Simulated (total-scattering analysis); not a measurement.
# Liquid Mg: a peak for each shell of neighbours

Liquid Mg at 1060 K, in a periodic box of 450 atoms; classical molecular dynamics, MEAM Al-Si-Mg-Cu-Fe potential (Jelinek et al., Phys. Rev. B 85, 245102 (2012)). The density is 1.45 g/cm³. All curves are averages over 8.4 ps. How it was made: 450 atoms placed at random at 1.59 g/cm³, melted at 1250 K for 8 ps, cooled at 200 K/ps.

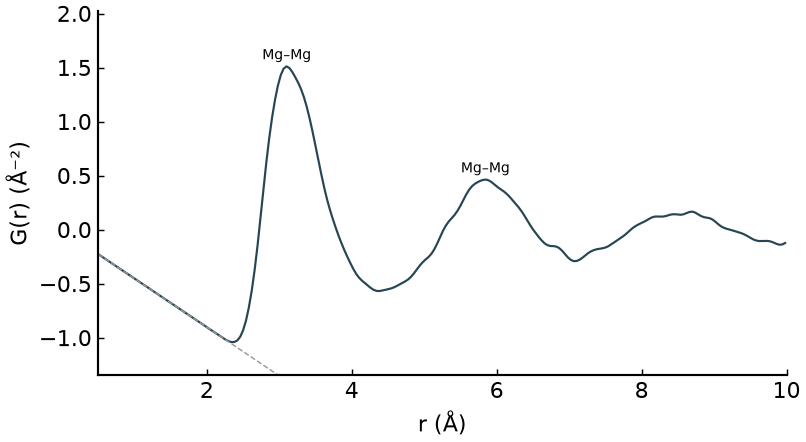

The first peak marks the nearest neighbours, whose g(r) is highest at 3.09 Å; up to the first minimum of g(r), at 4.34 Å, there are 11.9 of them. g(r) is still 0.7 there, so the count depends on where the shell is taken to end. Further peaks are lower, because the order fades with distance. The dashed line is −4πρ₀r, with 0.0359 atoms per Å³; G(r) runs along it at small r, where there are no pairs. The curve includes the broadening of a measurement up to Q = 30 Å⁻¹ with a Lorch window.

Values given without a source come from calculations.

The run (LAMMPS, dynamics of 12093 steps in all, Mg, 450 atoms) took 36 s on 1 thread of Arm Neoverse V2, shared host.
